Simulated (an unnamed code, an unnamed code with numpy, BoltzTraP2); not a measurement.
# What limits the mobility in CsLuS2

Wanted: Fröhlich constants, polaron energies and a first estimate of mobilities in CsLuS2. The cell was relaxed beforehand at this level; its volume lies 3.5 % under that of the starting entry.

Method: DFT PBEsol, scalar-relativistic, plane waves, PAW, in the unnamed code.

## 1. Starting point

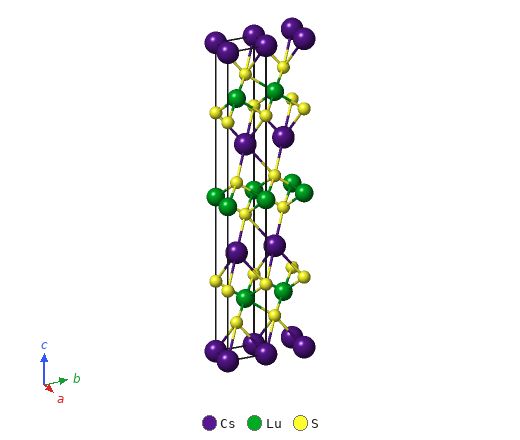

Start, viewed slightly off an axis; caesium purple, lutetium green, sulfur yellow. 1×2×1 cells are drawn. This picture shows the conventional cell, with its axes. Bonds to atoms that aren't drawn are left out. Some periodic images of atoms are drawn too.

## 2. Tighter thresholds

The runs that follow take small differences, which need a base closer to rest than an ordinary relaxation gives.

Input file input.yaml:

```yaml
crystal:
  lattice:
    - [1.9755687465, 1.1405951476, 7.9074355538]
    - [-1.9755687465, 1.1405951476, 7.9074355538]
    - [0.0, -2.2811902952, 7.9074355538]
  atoms:
    - { symbol: Cs, position: [1.0, 0.0, 0.0] }
    - { symbol: Lu, position: [0.5, 0.5, 0.5] }
    - { symbol: S, position: [0.7730063418, 0.7730063418, 0.7730063418] }
    - { symbol: S, position: [0.2269936582, 0.2269936582, 0.2269936582] }
kpoints:
  mp_grid: { grid: [9, 9, 9] }
hamiltonian:
  xc: pbesol
scf:
  occupations: { method: fixed }
output:
  forces: true
  stress: true
  eigenvalues: true
relax:
  adjacent_minimum: "off"
  f_tol: 0.001
  max_steps: 60
  cell: { stress_tol: 0.01 }
```

Launch:

```bash
> dft run input.yaml --threads 2 --pin off --max-ram 5120MiB --backend cpu --events-out ev --progress --plain --runs-dir out
```

Numbers of over 12 decimals in the logs are rounded to 6 here.

Output:

```text
[...]
cell:  # Å, volume = 106.8815 Å³
    - [1.975404, 1.140500, 7.906787]
    - [-1.975404, 1.140500, 7.906787]
    - [0, -2.281000, 7.906787]
  atoms:
    - { symbol: Cs, position: [1.0, 5.551115123125783e-17, 0.0] }
    - { symbol: Lu, position: [0.5, 0.5, 0.5] }
    - { symbol: S, position: [0.772995, 0.772995, 0.772995] }
    - { symbol: S, position: [0.227005, 0.227005, 0.227005] }
[key lines of the parts left out:]
SCF converged after 9 iterations
Free energy (F): -21974.449061 eV
Fermi energy:    7.904092 eV
P = ⅓ Tr σ = 0.0004 GPa (0.004 kbar)
```

Elapsed: 14 s, on 2 threads of Intel Xeon 6975P-C (Granite Rapids), shared host; peak memory 0.62 GiB; 27 s of CPU time.

Little changed from the start: no atom moved by 0.005 Å and no cell edge by 0.1 %.

Numbers from this step:

| Quantity | Value |
| --- | --- |
| free energy | -21974.4491 eV |
| pressure | 4.39e-4 GPa |
| energy per atom | -5493.6123 eV |
| volume per atom | 26.72 Å³ |
| VBM k | 0, 0, 0 |
| CBM k | 0.1111, -0.4444, -0.4444 |
| gap on the ground-state mesh | 1.886 eV |
| direct gap on the ground-state mesh | 2.577 eV |

## 3. Effective masses

Central differences along 13 directions give the curvature at each extremum. Two step lengths are used, which the caption names.

Input file input.yaml:

```yaml
crystal:
  lattice:
    - [1.9754043768, 1.1405002487, 7.9067865285]
    - [-1.9754043768, 1.1405002487, 7.9067865285]
    - [0.0, -2.2810004974, 7.9067865285]
  atoms:
    - { symbol: Cs, position: [1.0, 0.0, 0.0] }
    - { symbol: Lu, position: [0.5, 0.5, 0.5] }
    - { symbol: S, position: [0.7729947329, 0.7729947329, 0.7729947329] }
    - { symbol: S, position: [0.2270052671, 0.2270052671, 0.2270052671] }
kpoints:
  mp_grid: { grid: [9, 9, 9] }
hamiltonian:
  xc: pbesol
scf:
  occupations: { method: gaussian, width: 0.01 }
  n_extra_bands: 10
output:
  eigenvalues: true
  eigenstates:
    kpoints:
      - [0.0, -0.5, -0.5]
      - [0.002515163, -0.502515163, -0.5]
      - [0.00145213, -0.49854787, -0.50290426]
      - [0.010067233, -0.489932767, -0.489932767]
      - [0.0028053, -0.500751678, -0.502053622]
      - [0.000751678, -0.5028053, -0.497946378]
      - [0.008897098, -0.49465988, -0.492881391]
      - [-0.00534012, -0.508897098, -0.507118609]
      [... 151 more points cut here ...]
checkpoint:
  read: start.run
  write: ck
  compress: false
  write_wavefunctions: false
  write_every: 100000
```

Output:

```text
Warning: checkpoint.read: basis.xc_grid differs: saved 2, current 1 (points along each axis for each point of the dense box; where the key is left out runs that use forces, runs that use the stress, dielectric runs by a finite field, finite-displacement phonons, runs of phonons.displacement_patterns under a GGA or a meta-GGA, phonons by method: dfpt, dielectric runs by the response, runs on support functions, runs on [...]
[...]
--- Band table (eV; the first three rows and the last of 85) ---
  k-point 0: bands = [... 19 lower, 6.1093, 7.7989, 7.9041, 7.9041, 10.6635, 11.5234, 11.5390, 11.5390, ... 6 higher]
  k-point 1: bands = [... 19 lower, 6.1600, 7.3006, 7.7278, 7.7320, 10.9872, 11.3928, 11.8300, 12.0668, ... 6 higher]
  k-point 2: bands = [... 19 lower, 6.2764, 6.4016, 7.3813, 7.5290, 10.8925, 11.6723, 12.4506, 12.5142, ... 6 higher]
  k-point 84: bands = [... 19 lower, 6.1849, 7.3052, 7.4181, 7.6781, 11.0204, 11.7077, 11.8715, 12.0747, ... 6 higher]
[key lines of the parts left out:]
SCF converged after 2 iterations
Free energy (F): -21974.449090 eV
Fermi energy:    8.847170 eV
```

Wall time 8.3 s (2 threads); peak memory 0.61 GiB; 16 s of CPU time.

Numbers from this step:

| Property | Result |
| --- | --- |
| gap | 1.846 eV |
| least direct gap at the extrema | 2.563 eV |

Principal masses from central differences at 0.008 and 0.03 1/Å; none where several bands meet, where no mass tensor could be fitted or where the gap at the point is too small for a parabola. Band extrema:

```csv
band,point,k1,k2,k3,valleys in the zone,degeneracy,E - E_VBM (eV),direct gap there (eV),m1 (m_e),m2 (m_e),m3 (m_e),DOS mass of one valley (m_e),conductivity mass (m_e),non-parabolicity (1/eV)
conduction,F,0,-0.5,-0.5,3,1,1.846,2.563,0.259,0.408,1.31,0.517,0.424,-
conduction,Γ,0,0,0,1,1,2.759,2.759,0.413,0.413,0.487,0.436,0.435,-
valence,Γ,0,0,0,1,2,0,2.759,-,-,-,-,-,-
```

The refined gap is 1.846 eV, 40 meV under the value on the ground-state mesh, which misses an extremum. Spin–orbit coupling is left out, and with these heavy atoms it can move the edges and change the masses.

## 4. Deformation potentials

Levels of different cells share no zero. Differences between bands need none; single edges are taken against a deep semicore band.

This step: DFT PBEsol, scalar-relativistic, plane waves, PAW (unnamed code with numpy post-processing).

Numbers from this step:

- modulus for uniform scaling (Voigt): 47.8 GPa
- conduction volume potential: 4.651 eV, from the deepest semicore band
- valence volume potential: 2.04 eV, from the deepest semicore band
- longitudinal constants: 88.2, 88.2, 100.8 GPa, along x, y and z of the run's Cartesian frame, ions relaxed
- effective acoustic potentials: 4.48, 2.68 eV, electrons and holes, as the scattering model takes them: the volume part, with a shear part where a uniaxial potential or b and d were obtained; below cubic symmetry the r.m.s. over the strain directions that were run, each counted once
- bulk modulus: 47.5 GPa
- volume deformation potential of the gap: 2.611 eV, dE_gap/dlnV
- pressure coefficient of the gap: -60.2 meV/GPa

Central differences at +-0.005; hydro per unit volume strain; mean over a degenerate set; potential at the nuclei: smooth potential under a Gaussian of 0.2 Å, mean over atoms; neither reference gives absolute potentials. Deformation, by row:

```csv
strain,band,point,kx (Å⁻¹),ky (Å⁻¹),kz (Å⁻¹),"dE/d(strain), from the electrostatic potential at the nuclei (eV)",the same from the deepest semicore band (eV),lowest branch less the mean (eV),highest branch less the mean (eV)
hydro,conduction,F,0.795,0.459,-0.265,-,4.651,-,-
hydro,valence,Γ,0,0,0,-,2.04,0,0
xx,conduction,F,0.795,0.459,-0.265,-,6.56,-,-
xx,conduction,F,0,-0.918,-0.265,-,4.674,-,-
xx,valence,Γ,0,0,0,-,1.743,-2.119,2.119
zz,conduction,F,0.795,0.459,-0.265,-,2.057,-,-
zz,valence,Γ,0,0,0,-,2.61,0,0
```

One per cent more volume, by uniform scaling, moves the gap of 1.85 eV by +26 meV.

## 5. Zone-centre phonons and dielectric response

The response to fields and displacements at Γ gives ε∞, the Born charges and the optical modes.

This step: DFT PBEsol, scalar-relativistic, plane waves, PAW (unnamed code).

input.yaml, the sections that differ from step 3:

```yaml
scf:
  occupations: { method: fixed }
output:
  eigenvalues: true
phonons:
  method: dfpt
  dielectric: true
  rigid_motions: translations
# crystal, kpoints, hamiltonian: as in step 3
# checkpoint: removed
```

Output:

```text
[...]
Crystal: 4 atoms, lattice volume = 106.882 Å³
Basis set: ecut = 420 eV, 2109 PW (Γ), exchange–correlation on 120×120×120 points (8 copies of the dense FFT grid, shifted against one another)
Bands: 28, of which v1, the nominal top of the filled ones, is band 23 counted from 1 (22 counted from 0)
Symmetry: 12 space group operations
k-points: 205 of 729 (irreducible under 2 space group operations, time reversal used)
[...]
optical modes at Γ + LO–TO along q̂ = [1.0000, 0.0000, 0.0000]:
      ω (cm⁻¹)  modes    IR ((D/Å)²/amu)
[...]
optical modes at Γ + LO–TO along q̂ = [0.0000, 1.0000, 0.0000]:
      ω (cm⁻¹)  modes    IR ((D/Å)²/amu)
[...]
optical modes at Γ + LO–TO along q̂ = [0.0000, 0.0000, 1.0000]:
      ω (cm⁻¹)  modes    IR ((D/Å)²/amu)
[...]
172.49      2            25.8398
        215.11      2             0.0000
        279.33      1             0.0000
        285.74      1             7.2535
[key lines of the parts left out:]
SCF converged after 11 iterations
Free energy (F): -21974.449061 eV
Fermi energy:    7.904093 eV
```

The job ended after 6.5 min (2 threads; peak memory 3.1 GiB; 13 min of CPU time).

This step gave:

```
point group : -3m
```

ε∞:

```
5.65 0.00 0.00
0.00 5.65 0.00
0.00 0.00 4.94
```

ε₀ (ions relaxed, fixed cell):

```
14.43  0.00  0.00
 0.00 14.43  0.00
 0.00  0.00 10.26
```

Born charge (rows field, columns displacement) (e), principal values of the symmetric part by kind of site:

```csv
atom,atoms with these values,low,middle,high,mean
Cs1,1,1.11,1.11,2.31,1.51
Lu2,1,1.91,4.25,4.25,3.47
S3,2,-2.68,-2.68,-2.11,-2.49
```

In full for Cs1:

```
1.11 0.00 0.00
0.00 1.11 0.00
0.00 0.00 2.31
```

Transverse modes. Lines of the infrared spectrum (strongest = 100):

```csv
position (cm⁻¹),label,"IR intensity ((D/A)^2/amu), degenerate modes summed, relative"
57,Eu,0.1
103,A2u,6.2
172,Eu,100
215,Eg,0.0
232,A2u,24
279,A1g,0.0
```

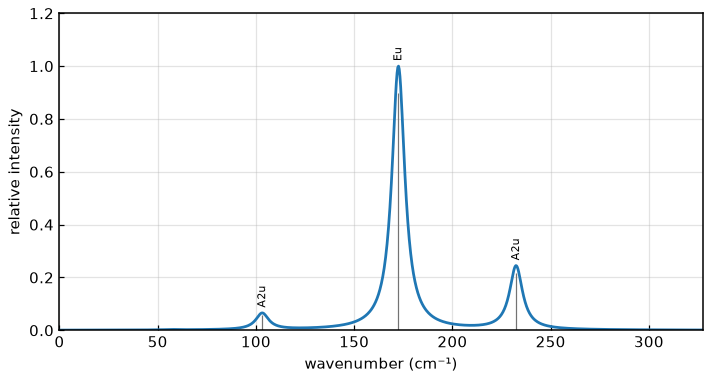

The infrared spectrum, broadened with Lorentzians of width 8 cm⁻¹; bars mark the lines.

No LO-TO term; unit eigenvectors of the mass-weighted matrix. Modes at Γ, with each element's share of the kinetic energy:

```csv
mode,frequency (cm⁻¹),symmetry,Cs %,Lu %,S %
1,0.0,-,36,47,17
2,0.0,-,36,47,17
3,0.0,-,36,47,17
4,57.0,Eu,63,33,4
5,57.0,Eu,63,33,4
6,103.2,A2u,64,25,11
7,172.5,Eu,1,20,79
8,172.5,Eu,1,20,79
9,215.1,Eg,0,0,100
10,215.1,Eg,0,0,100
11,232.4,A2u,0,28,72
12,279.3,A1g,0,0,100
```

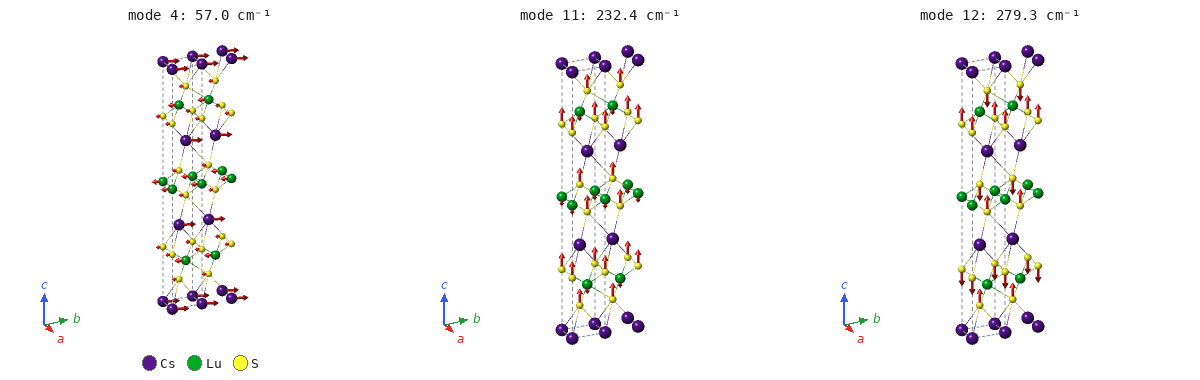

Displacement patterns of modes 4, 11 and 12 at Γ; arrows are exaggerated. Bonds to atoms that aren't drawn are left out. 1×2×1 conventional cells are drawn. Some periodic images of atoms are drawn too.

The ions raise the dielectric constant from 5.42 to 13.0, as means over the axes. At Γ itself the modes leave out the LO-TO term; with it the longitudinal polar modes lie above their transverse partners.

## 6. Polaron and mobility models

The masses and dielectric data now enter closed formulas: Feynman's polaron for polar coupling, and, with the potentials and the stiffness, relaxation times for acoustic, polar and impurity scattering.

This step: DFT PBEsol, scalar-relativistic, plane waves, PAW (unnamed code with numpy post-processing).

This step gave:

| Property | Result |
| --- | --- |
| electron hydrogenic level | 33.9 meV, effective-mass donor or acceptor, conductivity mass and static constant |
| electron bohr radius | 16.3 Å |
| Fröhlich estimate of the gap shift | -124.8 meV, zero-point, weak-coupling estimate |

Parabolic valleys; elastic rates added, polar scattering with in-scattering (Rode's ladder). Electrons at 300 K, model:

```csv
n = N_ionised (cm^-3),mobility (cm²/Vs),|S| (uV/K),conductivity (S/cm),power factor (uW/cm K²)
1.00e15,63.4,1068,0.0102,0.0116
1.00e16,63.1,870,0.101,0.0765
1.00e17,61.4,674,0.983,0.447
1.00e18,55.6,484,8.91,2.08
1.00e19,47.9,298,76.7,6.79
1.00e20,45.8,133,734,12.9
```

Parabolic valleys; elastic rates added, polar scattering with in-scattering (Rode's ladder). Holes at 300 K, model:

```csv
n = N_ionised (cm^-3),mobility (cm²/Vs),|S| (uV/K),conductivity (S/cm),power factor (uW/cm K²)
1.00e15,23.2,1121,0.00372,0.00467
1.00e16,23.1,923,0.0371,0.0316
1.00e17,22.7,726,0.364,0.192
1.00e18,21.1,534,3.39,0.965
1.00e19,18.2,347,29.1,3.51
1.00e20,16.6,172,265,7.88
```

Isotropic Froehlich model, one effective LO mode; binding, v, w, mass and radius near 0 K, while the mobility takes v and w at 300 K. Polarons, by row:

```csv
carrier,Froehlich alpha,alpha hw (meV),Feynman binding energy (meV),v,w,model mass v²/w² (band masses),radius (Å),Hellwarth mobility at 300 K (cm²/Vs)
electron,1.58,51.9,53.3,3.14,2.73,1.32,29.9,40.7
hole,2.22,72.9,75.6,3.23,2.63,1.51,17.7,12.8
```

300 K, model. Table of mobility by carriers; values in cm²/Vs:

```csv
carriers (cm^-3),"electron, mobility","hole, mobility"
1.0e15,63.4,23.2
1.0e16,63.1,23.1
1.0e17,61.4,22.7
1.0e18,55.6,21.1
1.0e19,47.9,18.2
1.0e20,45.8,16.6
```

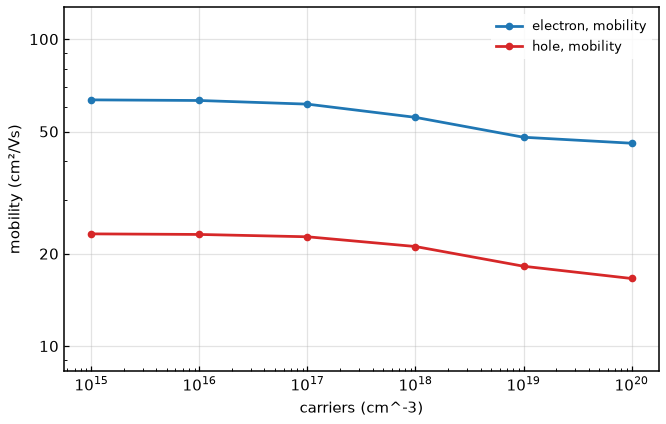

Mobility, plotted against carriers.

Models at n = N_ionised = 1e16 cm^-3; no intervalley or optical deformation scattering. Table of electron mobility by temperature; values in cm²/Vs:

```csv
temperature (K),Hellwarth polaron,acoustic,polar optical,impurity,total
100,277,9270,1290,16100,949
150,103,5050,305,26000,273
200,64.6,3280,142,36900,133
300,40.7,1780,65.9,60900,63.1
400,32.1,1160,46.1,87500,44
500,27.5,829,37.6,1.2e5,35.6
700,22.6,501,29.7,1.8e5,27.6
```

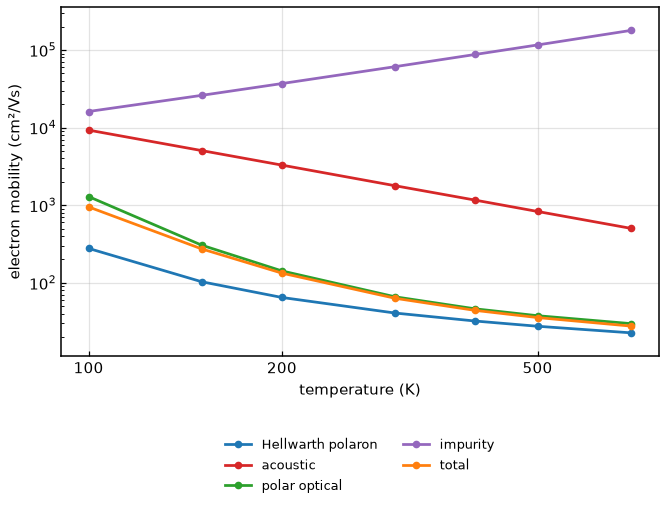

Electron mobility, plotted against temperature.

Models at n = N_ionised = 1e16 cm^-3; no intervalley or optical deformation scattering. Table of hole mobility by temperature; values in cm²/Vs:

```csv
temperature (K),Hellwarth polaron,acoustic,polar optical,impurity,total
100,85.7,4750,468,10300,379
150,32,2590,111,16900,103
200,20,1680,51.3,24100,49
300,12.8,915,23.9,40100,23.1
400,10.2,594,16.7,57900,16.1
500,8.9,425,13.6,77300,13.1
700,7.44,257,10.7,1.2e5,10.2
```

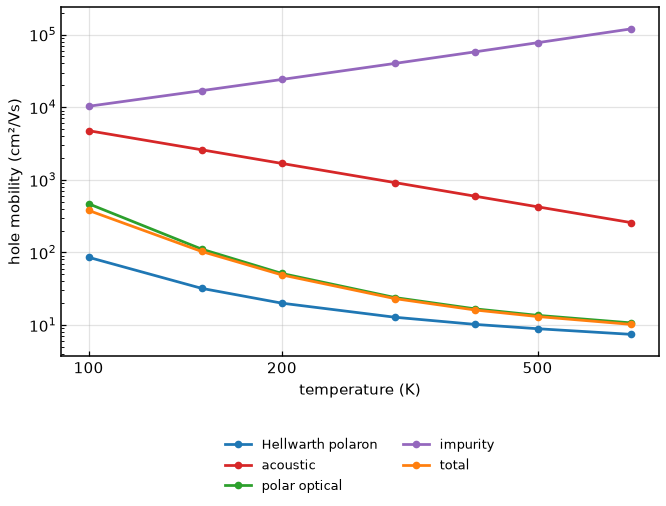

Hole mobility, plotted against temperature.

Formulas: α = (e²/4πε₀ħ)(1/ε∞ − 1/ε₀)√(m/2ħω) with the density-of-states mass of one valley; Feynman's variational v and w at temperature (Ōsaka), with Hellwarth's mobility on the conductivity mass; acoustic rate ∝ D² kT g(E)/C; Brooks–Herring impurities; elastic rates added at each energy, and the polar term solved with its in-scattering on Rode's ladder of energies E ± ħω; hydrogenic level 13.6 eV · m/ε₀² on the conductivity mass. The relaxation-time rows were computed again from the same inputs, since a first pass had left out the in-scattering and read low.

The models took:

| Quantity | Value |
| --- | --- |
| masses from | DFT PBEsol, scalar-relativistic, plane waves, PAW  |
| coupling from | DFT PBEsol, scalar-relativistic, plane waves, PAW  |
| ε∞ | 5.416  |
| ε static | 13.04  |
| LO energy | 32.86 meV, effective (Hellwarth-Biaggio B) |
| longitudinal modulus | 92.4 GPa |
| potential reference | deepest semicore band  |
| electron DOS mass | 0.517 m_e, one valley and band |
| electron conductivity mass | 0.424 m_e |
| electron valleys or bands | 3  |
| electron deformation potential | 4.48 eV (0.5 at least) |
| hole DOS mass | 1.02 m_e, one valley and band |
| hole conductivity mass | 0.834 m_e |
| hole valleys or bands | 2  |
| hole deformation potential | 2.68 eV (0.5 at least) |

## 7. Outcome

```yaml
electron_polaron: α = 1.58, binding 53.3 meV, Hellwarth mobility (polar modes) 40.7 cm²/Vs at 300 K
hole_polaron: α = 2.22, binding 75.6 meV, Hellwarth mobility (polar modes) 12.8 cm²/Vs at 300 K
electron_mobility_model_300_k_1e17_cm_minus3: 61.4 cm²/Vs
hole_mobility_model_300_k_1e17_cm_minus3: 22.7 cm²/Vs
electron_hydrogenic_level: 33.9 meV, effective-mass donor or acceptor, conductivity mass and static constant
electron_bohr_radius: 16.3 Å
froehlich_estimate_of_the_gap_shift: -124.8 meV, zero-point, weak-coupling estimate
```

The relaxation-time mobilities include in-scattering, computed again from the inputs after a first pass without it. Both carriers couple with intermediate strength, and form large polarons of raised mass. The continuum model cannot tell whether a carrier traps itself on a few atoms, as holes do in many halides and oxides. Two models stand side by side: the polaron model dresses the carrier and counts polar modes alone, while the relaxation-time model keeps the bare mass and adds acoustic and impurity scattering, so their mobilities need not agree. Hellwarth's formula also reads low where kT is well under the phonon energy, by about 3kT/2ħω. For electrons at 300 K and 1e16 cm⁻³ the polar optical scattering limits the model's mobility. For holes at 300 K and 1e16 cm⁻³ the polar optical scattering limits the model's mobility. The pressure coefficient in the table follows from the strain along each axis, since pressure strains this cell unevenly. The masses differ strongly by direction, which one averaged mobility hides. These are closed-form models on parabolic, isotropic bands, good for trends. They leave out intervalley, optical deformation and piezoelectric scattering, so where polar coupling is weak the mobilities can be several times too high, for holes up to ten times. Semilocal functionals usually give gaps that are too small, and light masses that are too light along with them. Spin–orbit coupling is left out, which can shift and split bands of the heavier elements. Below cubic symmetry pressure strains the axes unequally, so the pressure coefficient is built from the potentials along the axes and differs from −a/B.

[Launcher and loader lines and one remark on files are left out of these logs.]

[Logs are printed without paths, hosts, clocks, repeated set-up lines and the standing remarks that a program may print on its own settings, such as how far it seeks lower states.]

[Hosts, paths, dates, database ids (printed as entryN), source tags and the programs' standing remarks are cut or masked in the printed files.]
